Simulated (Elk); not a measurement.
# How CaF2 (Fluorite) absorbs and reflects light

Wanted: where CaF2 (Fluorite) starts to absorb, how strongly, and its refractive index.

Calculated with Elk 11.2.3 (patched build); DFT, PBE, all-electron APW+lo, Dirac cores, scalar-relativistic bands, independent-particle optical response without local fields.

### 1. The structure

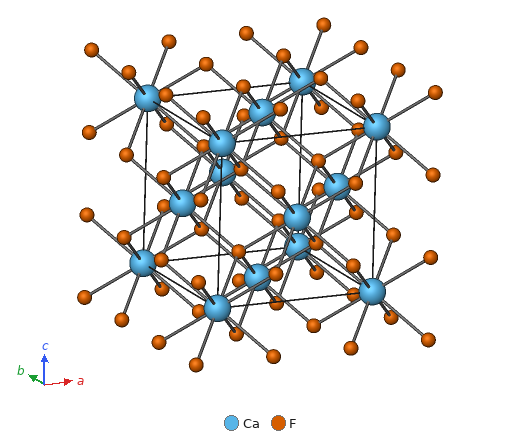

Start, viewed slightly off an axis; calcium blue, fluorine orange. This picture shows the conventional cell, with its axes. Some periodic images of atoms are drawn too.

As a file:

```cif
data_structure
_symmetry_space_group_name_H-M 'P 1'
_symmetry_Int_Tables_number 1
_cell_length_a 3.8622
_cell_length_b 3.8622
_cell_length_c 3.8622
_cell_angle_alpha 60.000
_cell_angle_beta 60.000
_cell_angle_gamma 60.000
_cell_volume 40.74
loop_
_atom_site_label
_atom_site_type_symbol
_atom_site_fract_x
_atom_site_fract_y
_atom_site_fract_z
_atom_site_occupancy
Ca1 Ca 0.00000 0.00000 0.00000 1
F2 F 0.75000 0.75000 0.75000 1
F3 F 0.25000 0.25000 0.25000 1
```

### 2. Ground state

First the ground state: is it a metal or has it a gap?

This step: DFT, PBE, all-electron APW+lo, Dirac cores, scalar-relativistic bands, ground state (Elk 11.2.3 (patched build)).

elk.in

```
tasks
  0
  120

xctype
  20

nempty
  9

lorbcnd
  .true.

rgkmax
  7.0

swidth
  0.0018375

maxscl
  100

epsengy
  1e-05

sppath
  './'

avec
  0.000000000000 5.160842046353 5.160842046353
  5.160842046353 0.000000000000 5.160842046353
  5.160842046353 5.160842046353 0.000000000000

atoms
  2
  'Ca.in'
  1
  0.000000000000 0.000000000000 0.000000000000   0.000 0.000 0.000
  'F.in'
  2
  0.750000000000 0.750000000000 0.750000000000   0.000 0.000 0.000
  0.250000000000 0.250000000000 0.250000000000   0.000 0.000 0.000

ngridk
  9 9 9
```

On the command line:

```bash
> OMP_NUM_THREADS=4 elk
```

Numbers of over 12 decimals in the logs are rounded to 6 here.

Log:

```text
┌─────────────────────────┐
│ Elk code version 11.2.3 │
└─────────────────────────┘

All units are atomic (Hartree, Bohr, etc.)

┌─────────────────────────────────────────────────┐
│ Ground-state run starting from atomic densities │
└─────────────────────────────────────────────────┘

Lattice vectors :
   0.000000000       5.160842046       5.160842046
   5.160842046       0.000000000       5.160842046
   5.160842046       5.160842046       0.000000000

Reciprocal lattice vectors :
 -0.6087364475      0.6087364475      0.6087364475
  0.6087364475     -0.6087364475      0.6087364475
  0.6087364475      0.6087364475     -0.6087364475

Unit cell volume      :    274.9107339
Brillouin zone volume :   0.9022936643

Muffin-tin inner radius fraction :   0.1000000000E-01

Nuclei treated as point charges

Species : 1 (Ca)
 parameters loaded from : Ca.in
 name : calcium
 nuclear charge    :   -20.00000000
 electronic charge :    20.00000000
 atomic mass :    73057.72475
 muffin-tin radius :    2.400000000
 number of radial points in muffin-tin :    993
 inner part over the whole radius :   0.9970789793E-02
 number on inner part of muffin-tin    :    698
 approximate nuclear radius :   0.6614485811E-04
 number of mesh points to nuclear radius :    321
 atomic positions (lattice), magnetic fields (Cartesian) :
  1 :   0.00000000  0.00000000  0.00000000    0.00000000  0.00000000  0.00000000

Species : 2 (F)
 parameters loaded from : F.in
 name : fluorine
 nuclear charge    :   -9.000000000
 electronic charge :    9.000000000
 atomic mass :    34631.97045
 muffin-tin radius :    2.000000000
 number of radial points in muffin-tin :    593
 inner part over the whole radius :   0.9949055222E-02
 number on inner part of muffin-tin    :    410
 approximate nuclear radius :   0.5278478738E-04
 number of mesh points to nuclear radius :    175
 atomic positions (lattice), magnetic fields (Cartesian) :
  1 :  -0.25000000 -0.25000000 -0.25000000    0.00000000  0.00000000  0.00000000
  2 :   0.25000000  0.25000000  0.25000000    0.00000000  0.00000000  0.00000000

Total number of atoms per unit cell :    3
Total muffin-tin volume :    124.9264791
 ratio of muffin-tin to unit cell volume :   0.4544256141

Spin treatment :
 spin-unpolarised

Number of Bravais lattice symmetries :   48
Number of crystal symmetries         :   48
Crystal has inversion symmetry
Real symmetric eigensolver will be used

k-point grid :      9     9     9
k-point offset :    0.000000000       0.000000000       0.000000000
k-point set is reduced with full crystal symmetry group
Total number of k-points :       35

Muffin-tin radius times maximum |G+k| :    7.000000000
 using average radius
Maximum |G+k| for APW functions       :    3.281250000
Maximum (1/2)|G+k|²                   :    5.383300781
Maximum |G| for potential and density :    12.00000000
Constant for pseudocharge density :    7
 order of it for each species :   14  14
 order of it for pair densities of each species (exact exchange by exxq0 0: 14) :   12   8
Radial integration step length :    1

G-vector grid sizes :     28    28    28
Number of G-vectors :     7991

Maximum angular momentum used for
 APW functions            :    8
 outer part of muffin-tin :    6
 inner part of muffin-tin :    2

Total nuclear charge    :   -38.00000000
Total core charge       :    14.00000000
Total valence charge    :    24.00000000
Total excess charge     :    0.000000000
Total electronic charge :    38.00000000

Effective Wigner radius, rₛ :    1.199793479

Number of empty states         :     27
Total number of valence states :     40
Total number of core states    :     14

Conduction state local-orbitals added automatically
Third-order local-orbitals added for an l without core states : F
Total number of local-orbitals :    171

Exchange-correlation functional :     20     0     0
 Perdew-Burke-Ernzerhof, Phys. Rev. Lett. 77, 3865 (1996)
 gradient requirement :    1
 generalised gradient approximation (GGA)

Smearing type :    3
 Fermi-Dirac
Smearing width :   0.1837500000E-02
Effective electronic temperature (K) :    580.2366081

Mixing type :    3
 Broyden mixing, J. Phys. A: Math. Gen. 17, L317 (1984)

Kohn-Sham potential initialised from atomic data

┌──────────────────────────────┐
│ Self-consistent loop started │
└──────────────────────────────┘

┌─────────────────┐
│ Loop number : 1 │
└─────────────────┘

Energies :
 Fermi                       :    -0.158591
 sum of occupied eigenvalues :     -501.81800226139
 electron kinetic            :      888.62081936163
 core electron kinetic       :      790.09043963605
 Coulomb                     :     -1711.7074259317
 Coulomb potential           :     -1308.5994530543
 nuclear-nuclear             :     -161.34106998079
 electron-nuclear            :     -1797.9325573649
 Hartree                     :      247.56620141397
 Madelung                    :     -1057.4076994046
 xc potential                :     -81.839368568744
 exchange                    :     -56.085265595888
 correlation                 :     -1.442304
 electron entropic           :    -0.44051699935124E-11
 total energy                :     -880.61417658943

Density of states at Fermi energy :   0.5443222497E-07
 (states/Hartree/unit cell)

Estimated indirect band gap :   0.3200414166
 from k-point 25 to k-point 1
Estimated direct band gap   :   0.3265860119
 at k-point 1

Charges :
 core                        :    14.00000000
 valence                     :    24.00000000
 interstitial                :    1.453040408
 muffin-tins (core leakage)
  species : 1 (Ca)
   atom 1                    :    18.09612452     ( -0.1988361582E-06)
  species : 2 (F)
   atom 1                    :    9.225417534     ( -0.2954243472E-06)
   atom 2                    :    9.225417534     ( -0.2954243472E-06)
 total in muffin-tins        :    36.54695959
 total calculated charge     :    37.99999354
 total charge                :    38.00000000
 error                       :   0.6459789873E-05

┌─────────────────┐
│ Loop number : 2 │
└─────────────────┘

Energies :
 Fermi                       :    -0.155880
 sum of occupied eigenvalues :     -501.74968842857
 electron kinetic            :      888.35144771499
 core electron kinetic       :      790.01066452722
 Coulomb                     :     -1711.6430114583
 Coulomb potential           :     -1308.5946998337
 nuclear-nuclear             :     -161.34106998079
 electron-nuclear            :     -1797.8077927643
 Hartree                     :      247.50585128680
 Madelung                    :     -1057.3456615415
 xc potential                :     -81.506436309876
 exchange                    :     -56.075068686318
 correlation                 :     -1.442260
 electron entropic           :    -0.44023947978381E-11
 total energy                :     -880.80889230072

Density of states at Fermi energy :   0.5443727568E-07
 (states/Hartree/unit cell)

Estimated indirect band gap :   0.3185622910
 from k-point 25 to k-point 1
Estimated direct band gap   :   0.3251593077
 at k-point 1

Charges :
 core                        :    14.00000000
 valence                     :    24.00000000
 interstitial                :    1.458451079
 muffin-tins (core leakage)
  species : 1 (Ca)
   atom 1                    :    18.09871421     ( -0.1988384390E-06)
  species : 2 (F)
   atom 1                    :    9.221417356     ( -0.2954242100E-06)
   atom 2                    :    9.221417356     ( -0.2954242100E-06)
 total in muffin-tins        :    36.54154892
 total calculated charge     :    37.99999390
 total charge                :    38.00000000
 error                       :   0.6096930449E-05

RMS change in Kohn-Sham potential (target) :    1.108726685     (  0.1000000000E-05)
Absolute change in total energy (target)   :   0.1947157113     (  0.1000000000E-04)

[... 13 loops left out ...]

┌──────────────────┐
│ Loop number : 16 │
└──────────────────┘

Energies :
 Fermi                       :     0.18102670798700E-01
 sum of occupied eigenvalues :     -496.45396893537
 electron kinetic            :      885.55455425705
 core electron kinetic       :      789.88880112710
 Coulomb                     :     -1708.8897811899
 Coulomb potential           :     -1308.2330499666
 nuclear-nuclear             :     -161.34106998079
 electron-nuclear            :     -1792.5891006283
 Hartree                     :      245.04038941921
 Madelung                    :     -1054.7732562066
 xc potential                :     -73.775473225825
 exchange                    :     -55.663484577715
 correlation                 :     -1.441060
 electron entropic           :    -0.42614784344576E-11
 total energy                :     -880.43977176505

Density of states at Fermi energy :   0.5443594154E-07
 (states/Hartree/unit cell)

Estimated indirect band gap :   0.2704201836
 from k-point 25 to k-point 1
Estimated direct band gap   :   0.2790794345
 at k-point 1

Charges :
 core                        :    14.00000000
 valence                     :    24.00000000
 interstitial                :    1.679811492
 muffin-tins (core leakage)
  species : 1 (Ca)
   atom 1                    :    18.20595278     ( -0.1987636988E-06)
  species : 2 (F)
   atom 1                    :    9.057117863     ( -0.2954230873E-06)
   atom 2                    :    9.057117863     ( -0.2954230873E-06)
 total in muffin-tins        :    36.32018851
 total calculated charge     :    38.00000267
 total charge                :    38.00000000
 error                       :   0.2667430678E-05

RMS change in Kohn-Sham potential (target) :   0.2538500783E-07 (  0.1000000000E-05)
Absolute change in total energy (target)   :   0.3759884862E-05 (  0.1000000000E-04)

Convergence targets achieved

┌──────────────────┐
│ Loop number : 17 │
└──────────────────┘

Energies :
 Fermi                       :     0.18102683798398E-01
 sum of occupied eigenvalues :     -496.45396843760
 electron kinetic            :      885.55455451326
 core electron kinetic       :      789.88880121535
 Coulomb                     :     -1708.8897810447
 Coulomb potential           :     -1308.2330498797
 nuclear-nuclear             :     -161.34106998079
 electron-nuclear            :     -1792.5891003958
 Hartree                     :      245.04038933193
 Madelung                    :     -1054.7732561048
 xc potential                :     -73.775473071197
 exchange                    :     -55.663484573171
 correlation                 :     -1.441060
 electron entropic           :    -0.42614777643563E-11
 total energy                :     -880.43977135851

Density of states at Fermi energy :   0.5443594027E-07
 (states/Hartree/unit cell)

Estimated indirect band gap :   0.2704201708
 from k-point 25 to k-point 1
Estimated direct band gap   :   0.2790794217
 at k-point 1

Charges :
 core                        :    14.00000000
 valence                     :    24.00000000
 interstitial                :    1.679811482
 muffin-tins (core leakage)
  species : 1 (Ca)
   atom 1                    :    18.20595278     ( -0.1987640204E-06)
  species : 2 (F)
   atom 1                    :    9.057117869     ( -0.2954226979E-06)
   atom 2                    :    9.057117869     ( -0.2954226979E-06)
 total in muffin-tins        :    36.32018852
 total calculated charge     :    38.00000267
 total charge                :    38.00000000
 error                       :   0.2667422983E-05

┌──────────────────────────────┐
│ Self-consistent loop stopped │
└──────────────────────────────┘

Wrote STATE.OUT
```

Wall time 7.8 s (4 threads of Arm Neoverse V2, shared host); peak memory 0.1 GiB.

Numbers from this step:

- total energy: -880.4 Ha
- Fermi energy: 0.4926 eV
- DOS at the Fermi level: 2.00e-9 states/eV/cell
- gap on the k-mesh: 7.359 eV
- direct gap on the mesh: 7.594 eV

There is a gap, 7.36 eV on this mesh (points off the mesh can give less), so no carriers' term is needed.

### 3. Independent particles

With the density converged, the vertical transitions are summed over the zone.

This step: DFT, PBE, all-electron APW+lo, Dirac cores, scalar-relativistic bands, independent-particle optical response without local fields (Elk 11.2.3 (patched build)).

elk.in: that of step 2 with these lines changed.

```diff
@@ -1,4 +1,6 @@
 tasks
-  0
-  120
+  121
+
+optcomp
+  1 1
 
@@ -17,9 +19,7 @@
 swidth
-  0.0018375
+  0.0055124
 
-maxscl
-  100
-
-epsengy
-  1e-05
+wplot
+  400 100 0
+  0.0 0.51449
```

On the command line:

```bash
> OMP_NUM_THREADS=4 elk
```

Log:

```text
┌─────────────────────────────────┐
│ Elk code version 11.2.3 started │
└─────────────────────────────────┘

Info(readinput): the functional depends on the density's gradient
 muffin-tin radial points multiplied by    2.00000
 (not where nrmtscf is given)

┌────────────────────┐
│ Current task : 121 │
└────────────────────┘

Info(dielectric):
 dielectric tensor written to EPSILON_ij.OUT
 optical conductivity written to SIGMA_ij.OUT
 for components
  i = 1, j = 1

┌──────────────────┐
│ Elk code stopped │
└──────────────────┘
```

It took 0.93 s on 4 threads; peak memory 0.04 GiB; 3.6 s of CPU time.

This step gave:

```
electronic dielectric constant ε∞, mean over x, y and z (by symmetry where fewer were run) : 2.217
```

Sum at mesh points, not converged in k; values under the direct gap are tails of Lorentzian lines. Im ε, E ∥ x against photon energy; read off at these points:

| photon energy (eV) | Im ε, E ∥ x |
| --- | --- |
| 0.0 | 0 |
| 1.0 | 0.00214 |
| 2.0 | 0.00450 |
| 3.0 | 0.00738 |
| 4.0 | 0.0113 |
| 5.0 | 0.0171 |
| 6.0 | 0.0277 |
| 7.0 | 0.0553 |
| 8.0 | 0.498 |
| 9.0 | 0.660 |
| 10.0 | 2.54 |
| 10.7 | 4.59 |
| 11.0 | 4.17 |
| 12.0 | 2.31 |
| 13.0 | 1.55 |

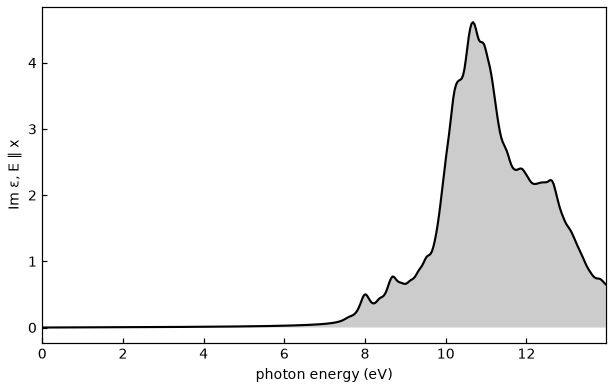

Im ε, E ∥ x, plotted against photon energy.

Sum at mesh points, not converged in k. The reflectivity at normal incidence, E ∥ x by photon energy; read off at these points:

| photon energy (eV) | reflectivity at normal incidence, E ∥ x (%) |
| --- | --- |
| 0.00 | 3.86 |
| 0.50 | 3.87 |
| 1.00 | 3.89 |
| 1.50 | 3.93 |
| 2.00 | 3.98 |
| 2.50 | 4.06 |
| 3.00 | 4.15 |
| 3.50 | 4.27 |
| 4.00 | 4.41 |
| 4.50 | 4.59 |
| 5.00 | 4.81 |
| 5.50 | 5.08 |
| 6.00 | 5.43 |
| 6.50 | 5.88 |
| 7.00 | 6.51 |
| 7.50 | 7.51 |
| 8.00 | 8.40 |
| 8.50 | 9.42 |
| 9.00 | 9.78 |
| 9.50 | 12.3 |
| 10.00 | 17.5 |
| 10.50 | 20.4 |
| 11.00 | 23.3 |
| 11.13 | 23.4 |
| 11.50 | 18.7 |
| 12.00 | 16.3 |
| 12.50 | 16.5 |
| 12.74 | 19.9 |
| 13.00 | 18.3 |
| 13.50 | 15.5 |

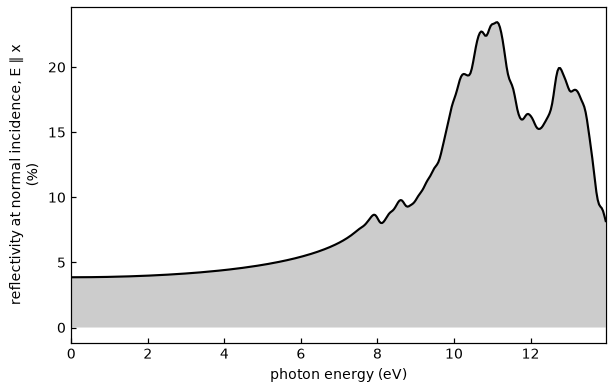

Reflectivity at normal incidence, E ∥ x, plotted against photon energy.

Sum at mesh points, not converged in k; values under the direct gap are tails of Lorentzian lines. Loss function −Im 1/ε at q → 0, E ∥ x against energy loss; read off at these points:

| energy loss (eV) | loss function −Im 1/ε at q → 0, E ∥ x |
| --- | --- |
| 0.0 | 0 |
| 1.0 | 4.3e-4 |
| 2.0 | 8.9e-4 |
| 3.0 | 0.00141 |
| 4.0 | 0.00204 |
| 5.0 | 0.00288 |
| 6.0 | 0.00414 |
| 7.0 | 0.00686 |
| 8.0 | 0.0468 |
| 9.0 | 0.0511 |
| 10.0 | 0.0851 |
| 11.0 | 0.222 |
| 12.0 | 0.408 |
| 13.0 | 0.644 |
| 13.7 | 1.20 |

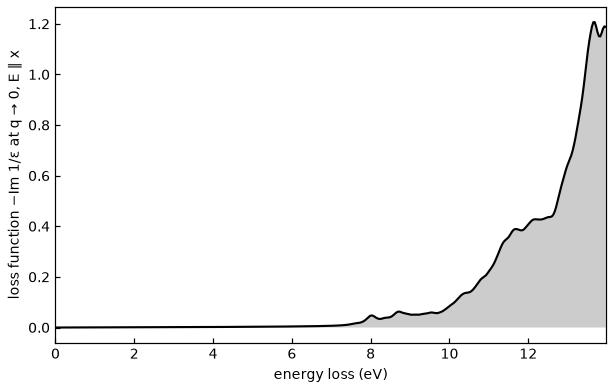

Loss function −Im 1/ε at q → 0, E ∥ x against energy loss.

From ε follow the optical constants at some laser and lamp lines:

| wavelength (nm) | n | k | R (%) | 1/α |
| --- | --- | --- | --- | --- |
| 1064 | 1.49 | 0.001 | 3.9 | 101 µm |
| 800 | 1.49 | 0.001 | 3.9 | 56 µm |
| 633 | 1.50 | 0.001 | 4.0 | 34 µm |
| 450 | 1.51 | 0.002 | 4.1 | 16 µm |
| 405 | 1.51 | 0.003 | 4.2 | 13 µm |
| 365 | 1.52 | 0.003 | 4.2 | 10 µm |
| 193 | 1.63 | 0.011 | 5.8 | 1.4 µm |

Below the direct gap, k and the depth come from the tails of the Lorentzian lines, not from transitions.

### 4. What came out

```yaml
electronic_dielectric_constant_eps_infinity_mean_over_x_y_and_z_by_symmetry_where_fewer_were_run_independent_particles: 2.22
```

In words: At this level (PBE, independent particles) CaF2 has ε∞ = 2.22 and n = 1.49 at 1550 nm. On the mesh the gap is 7.36 eV and the least direct gap 7.59 eV, so on this mesh the band edges lie at different points. Excitons and phonon-assisted transitions are missing, and so are local fields; PBE gaps are as a rule too small, which pulls the onset down and ε∞ up. The sum runs over mesh points 0.22 Å⁻¹ apart with no interpolation, so peaks are partly noise of the mesh and static values carry its error.

[Machine, clock and banner lines and Python warnings are left out of the logs.]

[Logs are printed without paths, hosts, clocks, repeated set-up lines and the standing remarks that a program may print on its own settings, such as how far it seeks lower states.]

[Hosts, paths, dates, database ids (printed as entryN), source tags and the programs' standing remarks are cut or masked in the printed files.]
